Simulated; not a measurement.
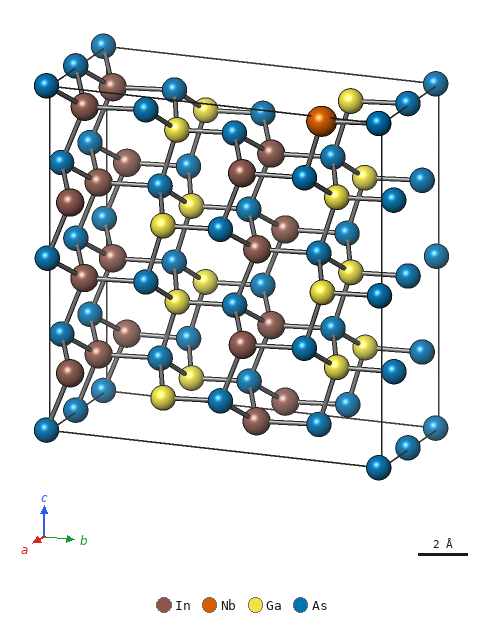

*The structure as given in the input (ball-and-stick view of the cell of the calculation, seen slightly off an axis). An atom can appear more than once, as a periodic image.*

**NbIn$_{16}$Ga$_{15}$As$_{32}$ (charge +1): single-point calculation (part 1 of 3)**

The run: single-point calculation of NbIn$_{16}$Ga$_{15}$As$_{32}$ (defect cell, 64 atoms in the cell, total charge +1). Method and program: DFT PBE, scalar-relativistic, plane waves, PAW, spin-polarised.

The structure derives from a Materials Project entry.

The program's output:
```
Engine: dft, aarch64-unknown-linux-gnu
Pseudopotentials: kind: paw
Pseudopotential: In, paw, valence charge 13, recommended cutoff 420 eV (normal), In.paw
Pseudopotential: Nb, paw, valence charge 13, recommended cutoff 420 eV (normal), Nb.paw
Pseudopotential: Ga, paw, valence charge 13, recommended cutoff 420 eV (normal), Ga.paw
Pseudopotential: As, paw, valence charge 15, recommended cutoff 420 eV (normal), As.paw
Functional definition: PBE
  parameter kappa = 0.804
  parameter beta = 0.06672455060314922
  exchange = pbe_x(kappa = kappa, mu = beta*pi^2/3)
  correlation = pbe_c(beta = beta)
Crystal: 64 atoms, lattice volume = 1709.906 Å³
Basis set: ecut = 420 eV, 33435 PW (Γ), exchange–correlation on 120×192×200 points (8 copies of the dense FFT grid, shifted against one another)
Bands: 538, of which v1, the nominal top of the filled ones, is band 448 counted from 1 (447 counted from 0)
Symmetry: 1 space group operations
Space group: P1 (ITA 1), of the structure as read, at distance tolerance 1.2e-4 Å
Magnetic group: BNS 1.1 (UNI 1), of the structure as read, at distance tolerance 1.2e-4 Å
k-points: 2
Non-local potential: In, projectors of the file, l = 0: 2, l = 1: 2, l = 2: 2, l = 3: 2
Non-local potential: Nb, projectors of the file, l = 0: 3, l = 1: 2, l = 2: 2, l = 3: 1
Non-local potential: Ga, projectors of the file, l = 0: 2, l = 1: 2, l = 2: 3, l = 3: 1
Non-local potential: As, projectors of the file, l = 0: 2, l = 1: 2, l = 2: 3, l = 3: 1
PAW form: soft (Blöchl's): semilocal exchange-correlation on the pseudo side does not see the compensation charge
PAW one-centre angular grid: In, 590 points (default); XC on 64 Gauss nodes
PAW one-centre angular grid: Nb, 590 points (default); XC on 64 Gauss nodes
PAW one-centre angular grid: Ga, 590 points (default); XC on 64 Gauss nodes
PAW one-centre angular grid: As, 590 points (default); XC on 64 Gauss nodes
Initial density: superposition of atomic densities (chi_scale 0.1, normalization cell, long waves kept (reshape's long-wave potential 0.21 eV rms))
Starting moments: Σ|m| = 1.33 μB on 5 of 64 sites
Initial wavefunctions: pseudopotential atomic-orbital guess
Functional: x = pbe(κ = 0.804, μ = 0.2195149727645171), c = pbe(β = 0.06672455060314922)
SCF iter   1: F=—  HF=-306284.120172 eV  |F-HF|=—  |Δ(HF+E_count)|=         —  Δρ=1.65e-2 (↑1.61e-2 ↓1.65e-2)  dr2=2.84e1  dr2_m=4.60e-2  M=0.021 μB ∫|m|=0.275 μB  β_m=0.30  ethr=3.10e-3  ⟨swp⟩=5.8  Hψ=7140  notcnv=0  defer=52
Mixer restart at iter 1: flushing history
preconditioner: auto → Resta (q_TF=auto, 2.449 Å⁻¹)  ε∞=3.6  [insulator: Δε(μ)=0.145 eV  Ē_g=13.306 eV  σ=0.050 eV  W_gap=0.96  n_scr=428 (ndim 8)  ℏωp=21.4 eV  f_vac=0.012  D(μ)=2.26/eV (n_scr^D=4)  ε∞_Penn≈3.6]
spin=Collinear: Resta preconditioning applied to the charge; magnetization (m = ρ↑ − ρ↓) channel mixes plain (no charge-response kernel on spin).
SCF iter   2: F=—  HF=-306281.519912 eV  |F-HF|=—  |Δ(HF+E_count)|=    2.60e0  Δρ=1.20e-2 (↑1.18e-2 ↓1.20e-2)  dr2=1.24e1  dr2_m=2.23e-2  M=0.053 μB ∫|m|=0.245 μB  β_m=0.58  ethr=3.10e-3  ⟨swp⟩=2.0  Hψ=2499  notcnv=0  defer=338
SCF iter   3: F=—  HF=-306281.533598 eV  |F-HF|=—  |Δ(HF+E_count)|=   1.37e-2  Δρ=3.40e-3 (↑3.40e-3 ↓3.26e-3)  dr2=1.09e0  dr2_m=1.06e-2  M=0.415 μB ∫|m|=0.522 μB  β_m=0.62  ethr=1.39e-3  ⟨swp⟩=2.8  Hψ=2997  notcnv=0  defer=338
SCF iter   4: F=—  HF=-306281.550206 eV  |F-HF|=—  |Δ(HF+E_count)|=   1.66e-2  Δρ=1.73e-3 (↑1.73e-3 ↓1.32e-3)  dr2=4.77e-1  dr2_m=4.03e-3  M=0.089 μB ∫|m|=0.252 μB  β_m=0.62  ethr=1.21e-4  ⟨swp⟩=2.0  Hψ=3312  notcnv=0  defer=338
SCF iter   5: F=—  HF=-306281.560521 eV  |F-HF|=—  |Δ(HF+E_count)|=   1.03e-2  Δρ=1.01e-3 (↑1.01e-3 ↓6.06e-4)  dr2=1.35e-1  dr2_m=2.70e-3  M=0.367 μB ∫|m|=0.488 μB  β_m=0.61  ethr=5.32e-5  ⟨swp⟩=2.0  Hψ=2501  notcnv=0  defer=338
SCF iter   6: F=—  HF=-306281.582935 eV  |F-HF|=—  |Δ(HF+E_count)|=   2.24e-2  Δρ=3.39e-4 (↑3.39e-4 ↓3.35e-4)  dr2=1.27e-2  dr2_m=4.80e-5  M=0.233 μB ∫|m|=0.378 μB  β_m=0.67  ethr=1.51e-5  ⟨swp⟩=2.0  Hψ=3322  notcnv=0  defer=338
SCF iter   7: F=—  HF=-306281.596613 eV  |F-HF|=—  |Δ(HF+E_count)|=   1.37e-2  Δρ=1.57e-4 (↑1.57e-4 ↓1.53e-4)  dr2=3.12e-3  dr2_m=1.35e-6  M=0.250 μB ∫|m|=0.392 μB  β_m=0.72  ethr=1.41e-6  ⟨swp⟩=2.0  Hψ=3287  notcnv=0  defer=338
SCF iter   8: F=—  HF=-306281.600077 eV  |F-HF|=—  |Δ(HF+E_count)|=   3.46e-3  Δρ=6.69e-5 (↑6.69e-5 ↓6.25e-5)  dr2=4.11e-4  dr2_m=4.55e-6  M=0.255 μB ∫|m|=0.396 μB  β_m=0.71  ethr=3.49e-7  ⟨swp⟩=2.0  Hψ=3943  notcnv=0  defer=338
SCF iter   9: F=—  HF=-306281.600534 eV  |F-HF|=—  |Δ(HF+E_count)|=   4.57e-4  Δρ=3.05e-5 (↑3.00e-5 ↓3.05e-5)  dr2=9.96e-5  dr2_m=2.86e-6  M=0.256 μB ∫|m|=0.398 μB  β_m=0.83  ethr=4.59e-8  ⟨swp⟩=2.0  Hψ=3699  notcnv=0  defer=338
SCF iter  10: F=—  HF=-306281.600627 eV  |F-HF|=—  |Δ(HF+E_count)|=   9.33e-5  Δρ=1.19e-5 (↑1.19e-5 ↓1.15e-5)  dr2=4.08e-5  dr2_m=2.08e-7  M=0.255 μB ∫|m|=0.399 μB  β_m=0.77  ethr=1.11e-8  ⟨swp⟩=2.0  Hψ=3943  notcnv=0  defer=338
SCF iter  11: F=—  HF=-306281.600636 eV  |F-HF|=—  |Δ(HF+E_count)|=   8.68e-6  Δρ=5.71e-6 (↑5.71e-6 ↓4.94e-6)  dr2=3.29e-6  dr2_m=5.32e-8  M=0.255 μB ∫|m|=0.400 μB  β_m=0.75  ethr=4.56e-9  ⟨swp⟩=2.0  Hψ=3831  notcnv=0  defer=338
SCF iter  12: F=—  HF=-306281.600638 eV  |F-HF|=—  |Δ(HF+E_count)|=   1.64e-6  Δρ=2.39e-6 (↑2.39e-6 ↓1.91e-6)  dr2=3.79e-7  dr2_m=2.77e-8  M=0.255 μB ∫|m|=0.400 μB  β_m=0.82  ethr=3.67e-10  ⟨swp⟩=2.0  Hψ=3943  notcnv=0  defer=338
SCF iter  13: F=—  HF=-306281.600638 eV  |F-HF|=—  |Δ(HF+E_count)|=   4.85e-7  Δρ=1.06e-6 (↑1.06e-6 ↓7.51e-7)  dr2=1.38e-7  dr2_m=4.18e-9  M=0.255 μB ∫|m|=0.400 μB  β_m=0.84  ethr=4.24e-11  ⟨swp⟩=2.0  Hψ=3917  notcnv=0  defer=338
SCF iter  14: F=—  HF=-306281.600638 eV  |F-HF|=—  |Δ(HF+E_count)|=   6.00e-8  Δρ=6.23e-7 (↑6.23e-7 ↓3.67e-7)  dr2=4.75e-8  dr2_m=2.04e-9  M=0.255 μB ∫|m|=0.400 μB  β_m=0.81  ethr=1.54e-11  ⟨swp⟩=2.0  Hψ=3907  notcnv=0  defer=338
SCF iter  15: F=-306281.600638 eV  HF=-306281.600638 eV  |F-HF|=1.80e-8  |Δ(HF+E_count)|=   8.32e-9  Δρ=3.56e-7 (↑2.65e-7 ↓3.56e-7)  dr2=2.23e-8  dr2_m=6.47e-11  M=0.255 μB ∫|m|=0.400 μB  ethr=5.31e-12  ⟨swp⟩=9.2  Hψ=11423  notcnv=0
SCF 1 converged in 15 iterations: F = -306281.600638 eV  dr2 = 2.23e-8
  greatest PAW one-centre occupation: 0.999 electrons in one spin orbital (limit 2), on the As atom at site 32 (counted from 0), in its partial waves of l = 2
```

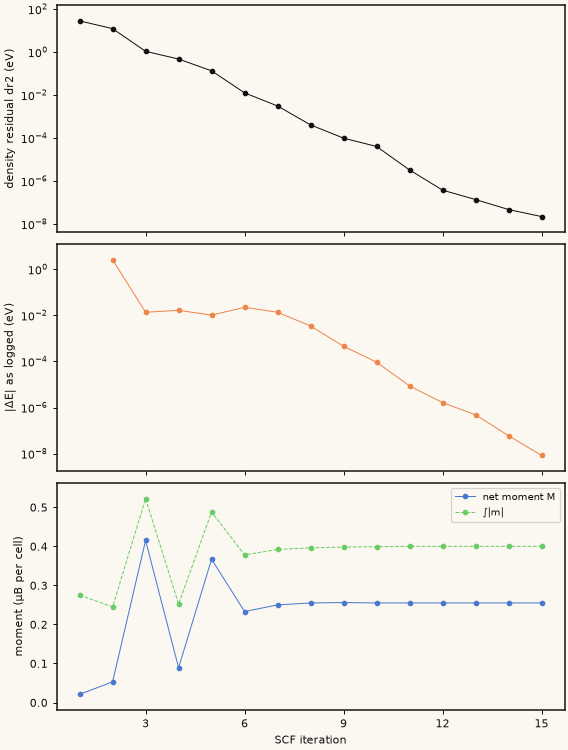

*Convergence of the self-consistent field: density residual dr2, size of the energy change and magnetic moment against the SCF iteration.*

The residual falls at every step. The net moment goes from 0.0 to 0.3 μB per cell.

```
SCF converged after 15 iterations
Magnetization: 0.2551 μB (447.6275 up, 447.3725 down)
Absolute magnetization: 0.3986 μB (∫|ρ↑−ρ↓|, with the PAW one-centre terms)
Spin contamination: 0.0098 ħ² per cell (⟨S²⟩ above its minimum at these occupations)
Per-site moments (μB) at R_I (Å): [(0.0001876704194022398, 1.080674690589111), (0.00021692532726158453, 1.0819577227791142), (-0.00017484141173971688, 1.0838074303374103), (-5.0303333312729545e-5, 1.0807607692993828), (-7.196546266547979e-5, 1.0820783824029994), (0.0022752068749559854, 1.0814371559981941), (-0.00019044782082907756, 1.084380756581422), (-1.0719687073619783e-5, 1.0835028025016444), (-0.00012149577217860394, 1.084209249502835), (1.6397218035382964e-5, 1.0824126867137096), (0.0014912043051722918, 1.0825110731294072), (3.980282466128367e-6, 1.0833515813733041), (-2.8353018784524854e-5, 1.0839832428765137), (5.277436719895544e-5, 1.08357532229746), (0.00039162693815108693, 1.0816584162081457), (0.0003795076625681837, 1.0810340310485416), (0.1469910622061137, 1.0221060160719686), (0.00809568160147194, 1.0240522156017777), (0.0003590053667472624, 1.0220427185155705), (-0.00027605216896988224, 1.0273247478030203), (0.0002378133846069821, 1.0223822439086816), (0.00046075399408200443, 1.0256163156671116), (0.0003511419451695827, 1.0207747508573366), (-9.170548935504388e-5, 1.0234251602392583), (-4.7258058671352763e-5, 1.02121991542723), (0.00012108752507134048, 1.025907803932805), (0.0009957051441913034, 1.0214809475157562), (4.1315381328250375e-5, 1.0241420080199954), (0.0008781484719984019, 1.0221430825701778), (6.505364782325815e-6, 1.0238560495333093), (-0.0001444281059975923, 1.0263233008269914), (0.0001993132642188111, 1.0295817279729593), (-0.006142557213862656, 1.0221060160719686), (0.0009588500697338901, 1.0240522156017777), (-0.0007046461520251018, 1.0220427185155705), (-0.0002231109884001992, 1.0273247478030203), (-0.00025211267735609046, 1.0223822439086816), (-0.0002987373259923098, 1.0256163156671116), (0.00026069999276829577, 1.0207747508573366), (0.0001222531981641771, 1.0234251602392583), (-0.0002440479462583462, 1.02121991542723), (0.0013413329118499631, 1.025907803932805), (-0.0008345163023881513, 1.0214809475157562), (-5.29952697043281e-6, 1.0241420080199954), (-0.0006240995343560028, 1.0221430825701778), (0.00022566325922743284, 1.0238560495333093), (-0.0003743046981007879, 1.0263233008269914), (0.00014241045770845982, 1.0295817279729593), (-0.0008200424926091053, 1.0511480589055529), (-0.0009956517705324072, 1.050955935265711), (0.00024863441212243337, 1.0495513596129167), (0.0030859694501981054, 1.0516673208318283), (-0.00032105874263370387, 1.0490024010755883), (-0.004482015618079418, 1.0541851909729718), (-0.00029175815281077053, 1.0514017113207157), (-0.0005727005836179583, 1.0494828820267241), (0.00021329492588295968, 1.0520291880370145), (-0.00037765716324337053, 1.047773581329746), (-0.00017293207240714234, 1.0528591960878906), (0.0005754773563074956, 1.0493926423027533), (-0.0002056295628566827, 1.0517522976448277), (-7.561141363930707e-5, 1.0511817326558117), (-0.005698652240641013, 1.0555950642909284), (-0.005253341610419843, 1.0556595874124446)]
Free energy (F): -306281.600638 eV
Harris-Foulkes:  -306281.600638 eV  (|F-HF|=1.80e-8)
Internal energy: -306281.581776 eV  (E = F + TS)
E sigma→0 (E₀):  -306281.591207 eV
Entropy (-TS):   -0.018862 eV (-0.295 meV/atom)
Fermi energy:    7.333735 eV
--- Per-component energies (eV) ---
  E_band       = -10683.454715
  E_kinetic    = 9281.979964
  E_local      = -117377.928765  (includes V_loc(G=0)·N_el)
  E_nonlocal   = -9093.010838
  E_hartree    = 57700.828880
  E_xc         = -7162.367193
  E_vxc        = -5168.893017  (∫ρ·V_xc dr)
  E_paw        = -158123.541569  (= ΣΔE_a)
  E_vpaw       = -3727.263166  (= ΣTr[D̂ρ^β])
  E_aug_tail   = -0.000915  (compensation charges beyond the density's cutoff)
  E_ewald      = -81507.541340
  E_smearing   = -0.018862  (= −TS)
  E_closure    = -0.000000  (closes the sum)
  E_deformation_potential = 13.111714  (in the stress; not in F)
  Σ components = -306281.600638   (vs F -306281.600638, Δ=0.00e0)
--- Forces (eV/Å), atoms counted from 1 ---
  atom   1  In     0.04854688    -0.15035427    -0.05705896
  atom   2  In     0.15924031     0.03510644    -0.03608681
  atom   3  In     0.01604823    -0.00767108    -0.04164284
  atom   4  In     0.04296224    -0.02644720     0.00600396
  atom   5  In     0.01636169    -0.01552436    -0.01410190
  atom   6  In     0.01850508    -0.00717998     0.13278777
  atom   7  In    -0.03964335     0.00378905    -0.03480764
  atom   8  In     0.02622769    -0.00409886    -0.00773164
  atom   9  In    -0.02340604     0.03318155    -0.02793484
  atom  10  In     0.02250812    -0.01897372    -0.01228199
  atom  11  In    -0.12595626     0.08007306    -0.05713849
  atom  12  In     0.00473541    -0.00097007    -0.00245883
  atom  13  In    -0.00557624    -0.00678833    -0.01183042
  atom  14  In    -0.00013788     0.00518141     0.00205292
  atom  15  In     0.04464662     0.01564466     0.17978011
  atom  16  In     0.01639771    -0.05217844     0.16723978
  atom  17  Nb    -0.04559879     0.03273810     0.02684945
  atom  18  Ga     0.13937537    -0.07784862    -0.05535001
  atom  19  Ga     0.00935507    -0.13036637    -0.07401382
  atom  20  Ga     0.04677839    -0.00922260     0.06375533
  atom  21  Ga     0.10573447     0.05379716    -0.05804449
  atom  22  Ga     0.04311528    -0.02555452     0.03981700
  atom  23  Ga    -0.05223125     0.02654534    -0.06643399
  atom  24  Ga     0.00705552    -0.01153626    -0.00310197
  atom  25  Ga    -0.00626894     0.01096744    -0.05125413
  atom  26  Ga     0.00496884     0.00488875     0.02859356
  atom  27  Ga    -0.12028147     0.04710108    -0.06068669
  atom  28  Ga    -0.01731572     0.01761303     0.00080234
  atom  29  Ga    -0.11936062     0.10201453    -0.06408507
  atom  30  Ga    -0.00067450     0.00101856    -0.00832873
  atom  31  Ga     0.00864952    -0.00942262     0.02179090
  atom  32  Ga     0.02815348    -0.00408187     0.09119522
  atom  33  As    -0.02100219    -0.02016681     0.34691684
  atom  34  As    -0.06464487     0.04932687     0.01425707
  atom  35  As    -0.00331449     0.06530479     0.03059916
  atom  36  As    -0.05294792     0.02068788    -0.04851108
  atom  37  As    -0.04962000    -0.02804873     0.03106982
  atom  38  As    -0.03058107     0.03499345    -0.03819745
  atom  39  As     0.01342922    -0.00725327     0.03237897
  atom  40  As    -0.02873233     0.01305305     0.01575497
  atom  41  As    -0.00503110     0.00404511     0.02740264
  atom  42  As    -0.02445477     0.00837629    -0.02929878
  atom  43  As     0.04574993    -0.02754888     0.04060430
  atom  44  As    -0.01243368    -0.00018134     0.00384908
  atom  45  As     0.04590954    -0.03310494     0.04183302
  atom  46  As    -0.01452567     0.01176601     0.00546512
  atom  47  As    -0.02837864     0.00963678    -0.03623629
  atom  48  As    -0.00698499     0.01082937    -0.12855107
  atom  49  As    -0.03034494     0.03535066     0.00971395
  atom  50  As    -0.07388462    -0.00708352    -0.01450606
  atom  51  As    -0.01541292     0.00840488     0.00847884
  atom  52  As    -0.03992720     0.01909105     0.03882642
  atom  53  As    -0.02124666     0.01049960    -0.00535018
  atom  54  As    -0.10321942     0.08730152    -0.11929947
  atom  55  As     0.00302506    -0.00319675     0.01649596
  atom  56  As    -0.02162844    -0.00019565     0.02991664
  atom  57  As    -0.00280205    -0.00227964     0.00629853
  atom  58  As    -0.01951144     0.01720243     0.03780992
  atom  59  As     0.03130793    -0.02426365    -0.01572743
  atom  60  As     0.02184455    -0.00927975     0.01529254
  atom  61  As    -0.00279631    -0.00599721    -0.02540622
  atom  62  As     0.06323928    -0.03809604     0.03616240
  atom  63  As     0.16075060     0.01456247    -0.17377368
  atom  64  As     0.03524785    -0.12517169    -0.17058541
  max |Σ_I F_I| component: 2.19e-5 eV/Å
--- Band table (eV) ---
  k-point 0 ↑: bands = ["-48.4026", "-27.9766", "-27.9756", "-27.9555", "-27.9543", "-27.9355", "-27.9329", "-27.9319", "-27.9162", "-27.9132", ... 328 levels left out ..., "-2.9946", "-2.8575", "-2.8050", "-2.7916", "-2.7594", "-2.7459", "-2.6998", "-2.6865", "-2.6494", "-2.6330", "-2.5603", "-2.5491", "-2.5468", "1.0585", "1.1621", "1.2403", "1.2436", "1.2504", "1.2605", "1.3635", "1.3698", "1.3756", "1.3998", "1.4695", "1.4792", "1.6580", "1.7987", "1.8101", "1.8271",
      "1.8404", "2.0073", "2.0485", "2.0635", "2.1234", "2.2685", "2.3044", "2.3369", "2.8928", "3.0418", "3.1809", "3.4664", "3.5981", "3.6418", "4.0850", "4.1201", "4.2429", "4.2708", "4.3371", "4.3682", "4.4337", "4.4610", "4.5281", "4.5573", "4.5992", "4.6266", "4.6404", "4.6707", "4.7002", "4.7369", "4.7491", "4.7871", "4.7987", "4.8454", "4.9306", "4.9689", "5.0177", "5.0408", "5.1009", "5.1376",
      "5.1432", "5.1665", "5.2233", "5.2976", "5.3334", "5.3664", "5.3864", "5.4518", "5.5020", "5.5371", "5.6054", "5.6472", "5.6647", "5.6703", "5.7002", "5.7088", "5.7731", "5.8520", "5.9243", "6.0340", "6.0514", "6.1004", "6.1473", "6.1782", "6.1873", "6.2589", "6.3255", "6.3805", "6.4052", "6.4576", "6.4848", "6.5751", "6.6213", "6.6485", "6.6792", "6.9013", "6.9260", "6.9777", "7.1567", "7.2500",
      "7.3069", "7.3348", "7.5754", "7.9475", "8.1421", "8.3195", "8.3443", "8.4902", "8.7494", "8.7920", "8.8511", "8.8869", "8.9385", "9.0092", "9.0339", "9.0777", "9.1687", "9.2724", "9.3134", "9.3872", "9.4034", "9.4585", "9.5070", "9.5706", "9.6133", "9.6304", "9.6643", "9.7541", "9.8308", "9.8700", "9.8936", "9.9082", "9.9409", "9.9700", "9.9824", "10.0089", "10.0849", "10.1604", "10.1893", "10.2161",
      "10.3086", "10.7520", "10.9136", "11.0735", "11.1195", "11.1662", "11.1904", "11.2350", "11.3430", "11.3685", "11.4196", "11.4645", "11.5260", "11.5860", "11.6149", "11.6341", "11.6597", "11.6846", "11.7264", "11.7603", "11.7918", "11.7988", "11.8497", "11.9122", "11.9313", "11.9630", "12.0181", "12.0497", "12.0544", "12.0887", "12.1195", "12.1642", "12.1696", "12.1851", "12.1987", "12.2293", "12.2646", "12.2974", "12.3493", "12.4193",
      "12.4610", "12.4819", "12.5157", "12.5263", "12.5471", "12.5972", "12.6285", "12.7147", "12.7899", "12.8055", "12.8693"]
```

Run time: the run behind this (64 atoms in its input) took 5 min of wall time on 8 threads of Arm Neoverse V1, with a peak memory of 11 GiB. Command: `dft run input.yaml --threads 8 --pin off --max-ram 16384MiB --backend cpu --events-out ev --progress --plain --runs-dir out`. The host was shared, so the time is rough. The program was a development build.
